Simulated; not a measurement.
# RuBr3: which magnetic order is lowest

A self-consistent run ends on one state, which hangs on the start. Several orders of RuBr3 are therefore started and their energies compared.

Calculated with an electronic-structure code; LDA with U = 2 eV on Ru d; plane-wave spin-polarised DFT, collinear, default PAW files, self-consistent single point.

In doubt: warnings of the run leave room for a lower electronic state (step 3), so energies may not be the lowest and differences between runs may mislead.

### Step 1. The structure

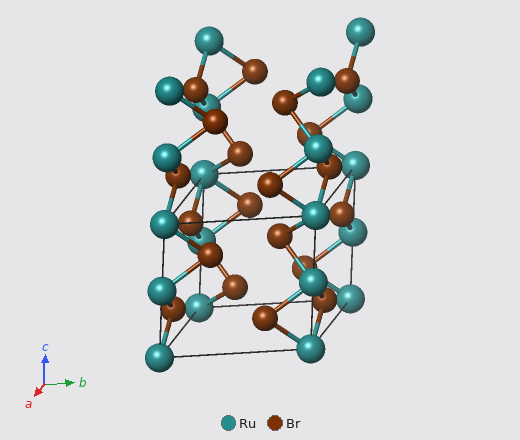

Start, viewed slightly off an axis; ruthenium teal, bromine brown. 1×1×2 cells are drawn. Some periodic images of atoms are drawn too.

### Step 2. Start 1: ferro ++

The first start has every moment pointing the same way.

Contents of input.yaml:

```yaml
crystal:
  lattice:
    - [6.4875, 0.0, 0.0]
    - [-3.24375, 5.6183398071, 0.0]
    - [0.0, 0.0, 5.859]
  atoms:
    - { symbol: Ru, position: [0.0, 0.0, 0.0], spin: 2.0 }
    - { symbol: Ru, position: [0.0, 0.0, 0.5], spin: 2.0 }
    - { symbol: Br, position: [0.3107, 0.3107, 0.25] }
    - { symbol: Br, position: [0.0, 0.3107, 0.75] }
    - { symbol: Br, position: [0.6893, 0.0, 0.25] }
    - { symbol: Br, position: [0.6893, 0.6893, 0.75] }
    - { symbol: Br, position: [0.0, 0.6893, 0.25] }
    - { symbol: Br, position: [0.3107, 0.0, 0.75] }
magnetization:
  spin_polarized: true
kpoints:
  mp_grid: { grid: [6, 6, 6] }
hamiltonian:
  xc: lda
  hubbard:
    sites: [{ species: Ru, l: d, u_eff: 2.0 }]
    projectors: ortho-atomic
scf:
  occupations: { method: fermi_dirac, width: 0.02 }
checkpoint:
  write: ground.run
  compress: false
  write_wavefunctions: false
  write_every: 100000
```

Started as:

```sh
$ dft run input.yaml --threads 4 --pin off --max-ram 8192MiB --backend cpu --events-out ev --progress --plain --runs-dir out
```

Numbers of over 12 decimals in the logs are rounded to 6 here.

What it wrote:

```text
Engine: dft, aarch64-unknown-linux-gnu
Pseudopotentials: kind: paw
Pseudopotential: Ru, paw, valence charge 16, recommended cutoff 420 eV (normal), Ru.paw
Pseudopotential: Br, paw, valence charge 7, recommended cutoff 420 eV (normal), Br.paw
Functional definition: SPW92
  exchange = slater_x
  correlation = pw_c
Crystal: 8 atoms, lattice volume = 213.555 Å³
Basis set: ecut = 420 eV, 4219 PW (Γ)
Bands: 47, of which v1, the nominal top of the filled ones, is band 37 counted from 1 (36 counted from 0)
Symmetry: 24 space group operations
Space group: P63/mcm (ITA 193), of the structure as read, at distance tolerance 6.0e-5 Å
Magnetic group: BNS 193.253 (UNI 1483), of the structure as read, at distance tolerance 6.0e-5 Å
k-points: 28 of 216
Non-local potential: Ru, projectors of the file, l = 0: 3, l = 1: 2, l = 2: 2, l = 3: 1
Non-local potential: Br, projectors of the file, l = 0: 2, l = 1: 2, l = 2: 2
PAW form: soft (Blöchl's): semilocal exchange-correlation on the pseudo side does not see the compensation charge
PAW frozen core: Ru, regenerated for the run's functional, and the local potential with it (the file was generated under x = pbe(κ = 0.804, μ = 0.219515), c = pbe(β = 0.066725))
PAW frozen core: Br, regenerated for the run's functional, and the local potential with it (the file was generated under x = pbe(κ = 0.804, μ = 0.219515), c = pbe(β = 0.066725))
PAW one-centre angular grid: Ru, 590 points (default); XC on 64 Gauss nodes
PAW one-centre angular grid: Br, 110 points (default); XC on 64 Gauss nodes
Initial density: superposition of atomic densities (chi_scale 0.1, normalization cell, long waves kept (reshape's long-wave potential 0.03 eV rms))
Starting moments: Σ|m| = 4 μB on 2 of 8 sites
Initial wavefunctions: pseudopotential atomic-orbital guess
Functional: x = slater, c = lda
SCF iter   1: F=—  HF=-27678.500586 eV  |F-HF|=—  |Δ(HF+E_count)|=         —  Δρ=3.68e-2 (↑3.15e-2 ↓3.68e-2)  dr2=6.19e0  dr2_m=1.39e0  M=2.000 μB ∫|m|=2.533 μB  β_m=0.30  ethr=3.10e-3  ⟨swp⟩=10.9  Hψ=12538  notcnv=0
preconditioner: auto → Kerker (q_TF=auto, 2.287 Å⁻¹)  [metal: Δε(μ)=0.018 eV  Ē_g=9.675 eV  σ=0.020 eV  W_gap=0.22  n_scr=46 (ndim 8)  ℏωp=19.4 eV  f_vac=0.036  D(μ)=4.11/eV (n_scr^D=20)]
spin=Collinear: Kerker preconditioning applied to the charge; magnetization (m = ρ↑ − ρ↓) channel mixes plain (no charge-response kernel on spin).
SCF iter   2: F=—  HF=-27678.452727 eV  |F-HF|=—  |Δ(HF+E_count)|=   4.79e-2  Δρ=2.65e-2 (↑2.65e-2 ↓2.49e-2)  dr2=2.95e0  dr2_m=7.72e-1  M=2.000 μB ∫|m|=2.408 μB  β_m=0.30  ethr=3.10e-3  ⟨swp⟩=1.8  Hψ=3215  notcnv=0  defer=83
SCF iter   3: F=—  HF=-27678.172103 eV  |F-HF|=—  |Δ(HF+E_count)|=   2.81e-1  Δρ=1.92e-2 (↑1.92e-2 ↓1.26e-2)  dr2=4.28e-1  dr2_m=4.28e-1  M=1.979 μB ∫|m|=2.296 μB  β_m=0.30  ethr=3.10e-3  ⟨swp⟩=2.0  Hψ=3919  notcnv=0  defer=83
SCF iter   4: F=—  HF=-27678.252334 eV  |F-HF|=—  |Δ(HF+E_count)|=   8.02e-2  Δρ=1.23e-2 (↑1.05e-2 ↓1.23e-2)  dr2=9.05e-2  dr2_m=2.47e-1  M=1.960 μB ∫|m|=2.190 μB  β_m=0.30  ethr=5.78e-4  ⟨swp⟩=2.1  Hψ=4860  notcnv=0  defer=280
SCF iter   5: F=—  HF=-27678.357950 eV  |F-HF|=—  |Δ(HF+E_count)|=   1.06e-1  Δρ=9.88e-3 (↑9.39e-3 ↓9.88e-3)  dr2=3.68e-2  dr2_m=1.71e-1  M=1.844 μB ∫|m|=2.024 μB  β_m=0.30  ethr=1.22e-4  ⟨swp⟩=2.7  Hψ=3772  notcnv=0  defer=280
SCF iter   6: F=—  HF=-27678.428291 eV  |F-HF|=—  |Δ(HF+E_count)|=   7.03e-2  Δρ=8.02e-3 (↑6.42e-3 ↓8.02e-3)  dr2=1.94e-2  dr2_m=1.01e-1  M=1.849 μB ∫|m|=1.980 μB  β_m=0.30  ethr=4.98e-5  ⟨swp⟩=2.0  Hψ=4286  notcnv=0  defer=280
SCF iter   7: F=—  HF=-27678.470056 eV  |F-HF|=—  |Δ(HF+E_count)|=   4.18e-2  Δρ=6.39e-3 (↑6.39e-3 ↓6.16e-3)  dr2=1.68e-3  dr2_m=7.64e-2  M=1.744 μB ∫|m|=1.849 μB  β_m=0.30  ethr=2.63e-5  ⟨swp⟩=1.7  Hψ=3260  notcnv=0  defer=280
SCF iter   8: F=—  HF=-27678.500745 eV  |F-HF|=—  |Δ(HF+E_count)|=   3.07e-2  Δρ=5.38e-3 (↑5.38e-3 ↓5.23e-3)  dr2=1.04e-3  dr2_m=5.47e-2  M=1.679 μB ∫|m|=1.760 μB  β_m=0.30  ethr=2.28e-6  ⟨swp⟩=2.3  Hψ=4510  notcnv=0  defer=280
Mixer restart at iter 8: flushing history
spin-set hold released at iteration 8 (site moments contracting): the magnetisation degrees of freedom join the quasi-Newton model from the next iteration; the mixer history was flushed
SCF iter   9: F=—  HF=-27678.521889 eV  |F-HF|=—  |Δ(HF+E_count)|=   2.11e-2  Δρ=5.25e-3 (↑5.25e-3 ↓4.71e-3)  dr2=4.52e-3  dr2_m=4.67e-2  M=1.569 μB ∫|m|=1.639 μB  β_m=0.57  ethr=1.40e-6  ⟨swp⟩=2.1  Hψ=3704  notcnv=0  defer=280
[...]
SCF iter  23: F=—  HF=-27678.647712 eV  |F-HF|=—  |Δ(HF+E_count)|=   4.36e-5  Δρ=6.44e-5 (↑6.44e-5 ↓4.81e-5)  dr2=4.76e-6  dr2_m=5.23e-6  M=0.343 μB ∫|m|=0.359 μB  β_m=0.94  ethr=1.96e-8  ⟨swp⟩=2.0  Hψ=4194  notcnv=0  defer=280
SCF iter  24: F=—  HF=-27678.647727 eV  |F-HF|=—  |Δ(HF+E_count)|=   1.56e-5  Δρ=2.43e-5 (↑2.43e-5 ↓2.39e-5)  dr2=2.75e-6  dr2_m=7.90e-7  M=0.326 μB ∫|m|=0.341 μB  β_m=0.97  ethr=6.43e-9  ⟨swp⟩=2.0  Hψ=4379  notcnv=0  defer=280
SCF iter  25: F=—  HF=-27678.647730 eV  |F-HF|=—  |Δ(HF+E_count)|=   2.95e-6  Δρ=1.10e-5 (↑1.10e-5 ↓6.76e-6)  dr2=7.65e-7  dr2_m=4.22e-8  M=0.316 μB ∫|m|=0.331 μB  β_m=0.94  ethr=3.72e-9  ⟨swp⟩=2.0  Hψ=4386  notcnv=0  defer=280
iter 26 did not close the SCF: its close was put off for a magnetic moment that had not settled (scf_convergence_deferred on its scf_iter line)
SCF iter  26: F=-27678.647730 eV  HF=-27678.647730 eV  |F-HF|=1.53e-10  |Δ(HF+E_count)|=   8.33e-8  Δρ=1.92e-6 (↑1.61e-6 ↓1.92e-6)  dr2=4.81e-8  dr2_m=2.27e-9  M=0.314 μB ∫|m|=0.328 μB  β_m=0.97  ethr=1.35e-10  ⟨swp⟩=1.5  Hψ=7012  notcnv=0
iter 27 did not close the SCF: its close was put off for a magnetic moment that had not settled (scf_convergence_deferred on its scf_iter line)
SCF iter  27: F=-27678.647730 eV  HF=-27678.647730 eV  |F-HF|=3.06e-9  |Δ(HF+E_count)|=   1.43e-8  Δρ=8.34e-7 (↑8.34e-7 ↓6.66e-7)  dr2=7.27e-9  dr2_m=5.61e-10  M=0.313 μB ∫|m|=0.327 μB  β_m=0.98  ethr=6.50e-11  ⟨swp⟩=1.1  Hψ=6864  notcnv=0
iter 28 did not close the SCF: its close was put off for a magnetic moment that had not settled (scf_convergence_deferred on its scf_iter line)
SCF iter  28: F=-27678.647730 eV  HF=-27678.647730 eV  |F-HF|=2.18e-11  |Δ(HF+E_count)|=   2.21e-9  Δρ=3.25e-7 (↑3.25e-7 ↓2.15e-7)  dr2=2.23e-10  dr2_m=8.79e-11  M=0.313 μB ∫|m|=0.328 μB  β_m=0.99  ethr=9.83e-12  ⟨swp⟩=1.5  Hψ=6999  notcnv=0
SCF iter  29: F=-27678.647730 eV  HF=-27678.647730 eV  |F-HF|=7.28e-12  |Δ(HF+E_count)|=  3.86e-10  Δρ=5.23e-8 (↑3.85e-8 ↓5.23e-8)  dr2=1.37e-11  dr2_m=1.98e-12  M=0.313 μB ∫|m|=0.328 μB  ethr=1.00e-12  ⟨swp⟩=1.1  Hψ=7300  notcnv=0
SCF 1 converged in 29 iterations: F = -27678.647730 eV  dr2 = 1.37e-11
  greatest PAW one-centre occupation: 0.999 electrons in one spin orbital (limit 2), on the Ru atom at site 1 (counted from 0), in its partial waves of l = 0
SCF converged after 29 iterations
Magnetization: 0.3133 μB (37.1566 up, 36.8434 down)
Absolute magnetization: 0.3248 μB (∫|ρ↑−ρ↓|, with the PAW one-centre terms)
Spin contamination: 0.0010 ħ² per cell (⟨S²⟩ above its minimum at these occupations)
Per-site moments (μB) at R_I (Å): [(0.082298, 1.027813), (0.082298, 1.027813), (0.014477, 1.027813), (0.014477, 1.027813), (0.014477, 1.027813), (0.014477, 1.027813), (0.014477, 1.027813), (0.014477, 1.027813)]
Free energy (F): -27678.647730 eV
Harris-Foulkes:  -27678.647730 eV  (|F-HF|=7.28e-12)
Internal energy: -27678.639442 eV  (E = F + TS)
E sigma→0 (E₀):  -27678.643586 eV
Entropy (-TS):   -0.008289 eV (-1.036 meV/atom)
Fermi energy:    5.160573 eV
--- Per-component energies (eV) ---
  E_band       = -719.119411
  E_kinetic    = 1828.236608
  E_local      = -7933.017894  (includes V_loc(G=0)·N_el)
  E_nonlocal   = 1132.278755
  E_hartree    = 2943.255098
  E_xc         = -1940.318849
  E_vxc        = -1099.458853  (∫ρ·V_xc dr)
  E_hubbard    = 3.176836  (on-site DFT+U / exact-exchange correction)
  E_vhub       = -7.959396  (the Hubbard potential's part of the band-sum identity)
  E_paw        = -19649.893273  (= ΣΔE_a)
  E_vpaw       = -525.708425  (= ΣTr[D̂ρ^β])
  E_aug_tail   = -0.000420  (compensation charges beyond the density's cutoff)
  E_ewald      = -4064.738741
  E_core_change = 2.382438  (= ΣΔE_core)
  E_smearing   = -0.008289  (= −TS)
  E_closure    = -0.000000  (closes the sum)
  Σ components = -27678.647730   (vs F -27678.647730, Δ=0.00e0)
Occupation matrices written to <dir>
```

The job ended after 23 s (4 threads of Arm Neoverse V1, shared host; peak memory 0.87 GiB; 89 s of CPU time).

The column dr2 measures how far the density is from self-consistency, as an energy; F and HF (Harris–Foulkes) agree once it is small.

Site moment by atom:

```tsv
atom	site moment (μB)
Ru1	0.0823
Ru2	0.0823
Br3	0.0145
Br4	0.0145
Br5	0.0145
Br6	0.0145
Br7	0.0145
Br8	0.0145
```

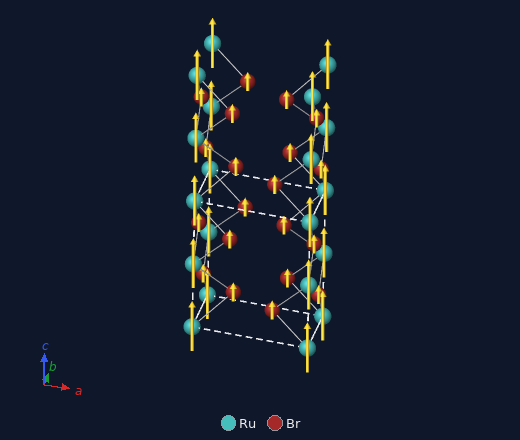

Site moment as arrows, the longest 0.0823 μB. Up and down stand for the sign. Arrows give size and sign along the axis of quantisation, drawn up and down the page. Each arrow also spans its atom, so small moments look longer than they are. 1×1×2 cells are drawn. Some periodic images of atoms are drawn too.

The run ends non-magnetic by the rule used here (no moment over 0.15 μB; the largest is 0.082).

### Step 3. Start 2: antiferro +−

Opposed moments come next; the k mesh has the same density, so that energies compare.

input.yaml: that of step 2 with these lines changed.

```diff
@@ -7,3 +7,3 @@
     - { symbol: Ru, position: [0.0, 0.0, 0.0], spin: 2.0 }
-    - { symbol: Ru, position: [0.0, 0.0, 0.5], spin: 2.0 }
+    - { symbol: Ru, position: [0.0, 0.0, 0.5], spin: -2.0 }
     - { symbol: Br, position: [0.3107, 0.3107, 0.25] }
@@ -30 +30,6 @@
   write_every: 100000
+output:
+  write_density: true
+  write_potential: true
+  elf: true
+  volumetric_format: npy
```

What it wrote:

```text
[...]
Crystal: 8 atoms, lattice volume = 213.555 Å³
Basis set: ecut = 420 eV, 4219 PW (Γ)
Bands: 47, of which v1, the nominal top of the filled ones, is band 37 counted from 1 (36 counted from 0)
Symmetry: 12 space group operations
[...]
k-points: 34 of 216
[...]
Starting moments: Σ|m| = 4 μB on 2 of 8 sites
Starting magnetic order: altermagnet, g-wave, bulk spin-momentum locking; spin-degenerate planes through Γ normal to [0 0 1], [0 1 0], [1 0 0], [1 1 0] of the run's lattice
[...]
SCF iter   1: F=—  HF=-27678.135202 eV  |F-HF|=—  |Δ(HF+E_count)|=         —  Δρ=3.69e-2 (↑3.69e-2 ↓3.69e-2)  dr2=5.37e0  dr2_m=1.74e0  M=-0.000 μB ∫|m|=2.166 μB  β_m=0.30  ethr=3.10e-3  ⟨swp⟩=8.6  Hψ=14599  notcnv=0  defer=23
[...]
SCF iter  24: F=-27678.647422 eV  HF=-27678.647422 eV  |F-HF|=1.46e-11  |Δ(HF+E_count)|=   5.38e-9  Δρ=1.87e-7 (↑1.87e-7 ↓1.50e-7)  dr2=1.85e-11  dr2_m=5.21e-11  M=0.000 μB ∫|m|=0.000 μB  ethr=1.00e-12  ⟨swp⟩=1.0  Hψ=10862  notcnv=0
SCF 1 converged in 24 iterations: F = -27678.647422 eV  dr2 = 1.85e-11
[...]
Following the negative reading down, search 1: the free energy F (with its fill's electron-count term) along its direction. At the converged state itself: F - F(close) = +0.000e0 eV
  point 1 (+, 4.0e-4 eV away): F - F(close) = -1.578e-5 eV
  point 2 (+, 1.6e-3 eV away): F - F(close) = -5.975e-5 eV
  point 3 (+, 6.4e-3 eV away): F - F(close) = -1.941e-4 eV
  point 4 (+, 2.6e-2 eV away): F - F(close) = -2.429e-4 eV
  point 5 (+, 1.0e-1 eV away): F - F(close) = +2.621e-3 eV
  point 6 (-, 1.6e-3 eV away): F - F(close) = -5.930e-5 eV
  point 7 (-, 6.4e-3 eV away): F - F(close) = -1.935e-4 eV
  point 8 (-, 2.6e-2 eV away): F - F(close) = -2.437e-4 eV
  point 9 (-, 1.0e-1 eV away): F - F(close) = +2.614e-3 eV
[...]
Starting moments: Σ|m| = 4 μB on 2 of 8 sites; this step starts from the density that it was given
[...]
iter 1 solved again at ethr=3.93e-8 eV; its pass at ethr=3.10e-3 eV (dr2=2.91e-5 eV) is discarded
[...]
SCF iter   9: F=-27678.647730 eV  HF=-27678.647730 eV  |F-HF|=1.75e-10  |Δ(HF+E_count)|=  9.24e-10  Δρ=1.98e-7 (↑1.89e-7 ↓1.98e-7)  dr2=4.60e-10  dr2_m=2.84e-11  M=-0.313 μB ∫|m|=0.328 μB  ethr=7.01e-12  ⟨swp⟩=1.0  Hψ=8379  notcnv=0
SCF 2 converged in 9 iterations: F = -27678.647730 eV  dr2 = 4.60e-10
The result is that of the SCF that stage 1 started: 0.00031 eV lower in free energy than the state whose close was followed first; 24 iterations were spent on what was left
SCF converged after 9 iterations
Magnetization: -0.3132 μB (36.8434 up, 37.1566 down)
Absolute magnetization: 0.3248 μB (∫|ρ↑−ρ↓|, with the PAW one-centre terms)
[...]
Per-site moments (μB) at R_I (Å): [(-0.082284, 1.027813), (-0.082279, 1.027813), (-0.014475, 1.027813), (-0.014475, 1.027813), (-0.014475, 1.027813), (-0.014475, 1.027813), (-0.014475, 1.027813), (-0.014475, 1.027813)]
Free energy (F): -27678.647730 eV
[...]
Internal energy: -27678.639441 eV  (E = F + TS)
E sigma→0 (E₀):  -27678.643586 eV
Entropy (-TS):   -0.008289 eV (-1.036 meV/atom)
Fermi energy:    5.160565 eV
[...]
--- Band table (eV; the first three rows and the last of 68) ---
  k-point 0 ↑: bands = [... 33 lower, 4.0842, 4.1771, 5.2213, 5.2213, 5.8537, 6.5211, 6.5211, 7.5912, ... 6 higher]
  k-point 1 ↑: bands = [... 33 lower, 4.1336, 4.1336, 5.2062, 5.2062, 5.6102, 6.7194, 6.7194, 7.6252, ... 6 higher]
  k-point 2 ↑: bands = [... 33 lower, 4.4768, 4.4768, 5.0533, 5.1087, 5.1087, 7.1811, 7.1811, 7.6804, ... 6 higher]
  k-point 33 ↓: bands = [... 33 lower, 4.0370, 4.3713, 4.8510, 4.8510, 5.7775, 6.8468, 6.8468, 7.8508, ... 6 higher]
Occupation matrices written to <dir>
```

Elapsed: 97 s, on 4 threads; peak memory 1.2 GiB; 6.3 min of CPU time.

Site moment by atom:

```tsv
atom	site moment (μB)
Ru1	-0.0823
Ru2	-0.0823
Br3	-0.0145
Br4	-0.0145
Br5	-0.0145
Br6	-0.0145
Br7	-0.0145
Br8	-0.0145
```

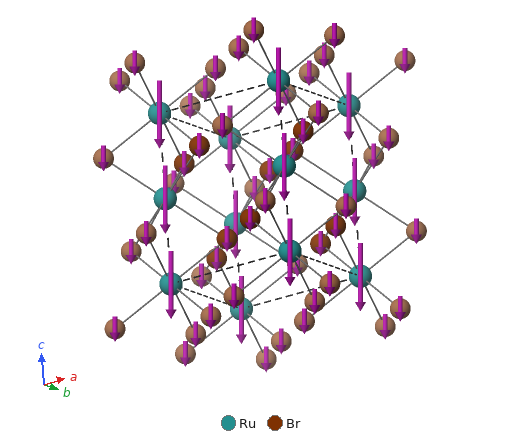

Site moment as arrows, the longest 0.0823 μB. Up and down stand for the sign. Arrows give size and sign along the axis of quantisation, drawn up and down the page. Each arrow also spans its atom, so small moments look longer than they are. Some periodic images of atoms are drawn too.

The run ends non-magnetic by the rule used here (no moment over 0.15 μB; the largest is 0.082).

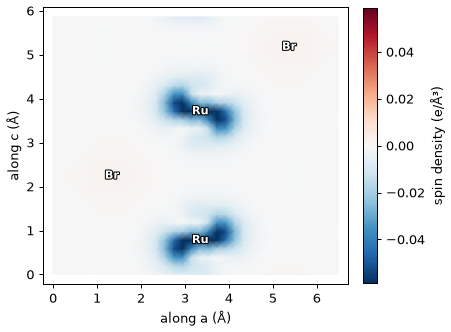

Spin density in the ac plane at fractional y = 0.000, with atoms of Ru and Br within 0.2 Å of it. The map starts off the cell's origin, so that atoms lie inside it.

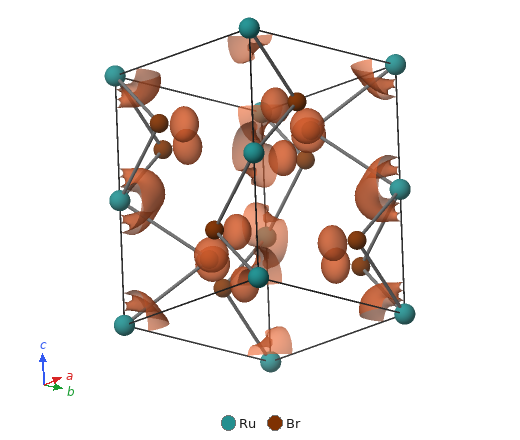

Surface of spin density = −0.0081 e/Å³, which holds about 50 % of the integral of its size.

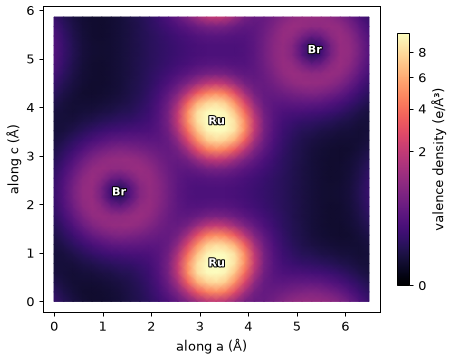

Valence density in the ac plane at fractional y = 0.000, with atoms of Ru and Br within 0.2 Å of it. It is the smooth field of the valence electrons, not physical close to the nuclei. The map starts off the cell's origin, so that atoms lie inside it. The colour scale is stretched toward low values.

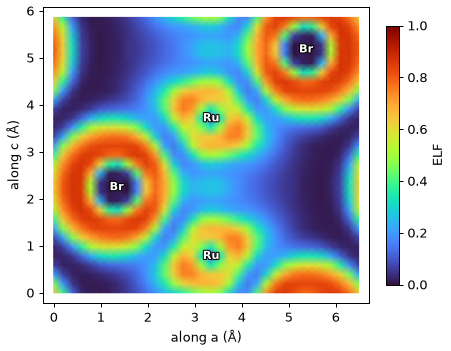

ELF in the ac plane at fractional y = 0.000, with atoms of Ru and Br within 0.2 Å of it. It is the smooth field of the valence electrons, not physical close to the nuclei. The map starts off the cell's origin, so that atoms lie inside it.

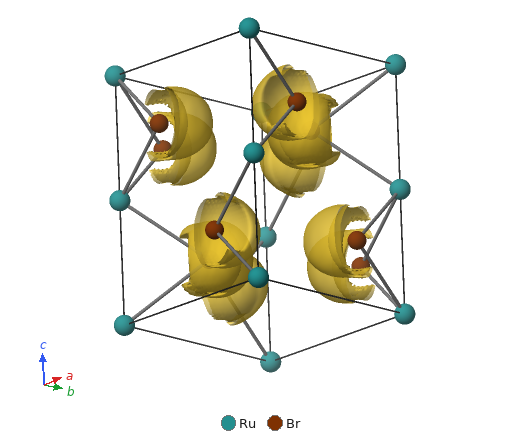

Surface of ELF = 0.85.

(Part 1 of 2 ends here.)

[Logs and program files are shortened in this print: banners, set-up blocks, solver, clock and traceback lines can be left out without a mark of their own.]

[Logs are printed without paths, hosts, clocks, repeated set-up lines and the standing remarks that a program may print on its own settings, such as how far it seeks lower states.]

[Hosts, paths, dates, database ids (printed as entryN), source tags and the programs' standing remarks are cut or masked in the printed files.]

[Where a cell is said to come from a database of computed structures, the database is the Materials Project.]
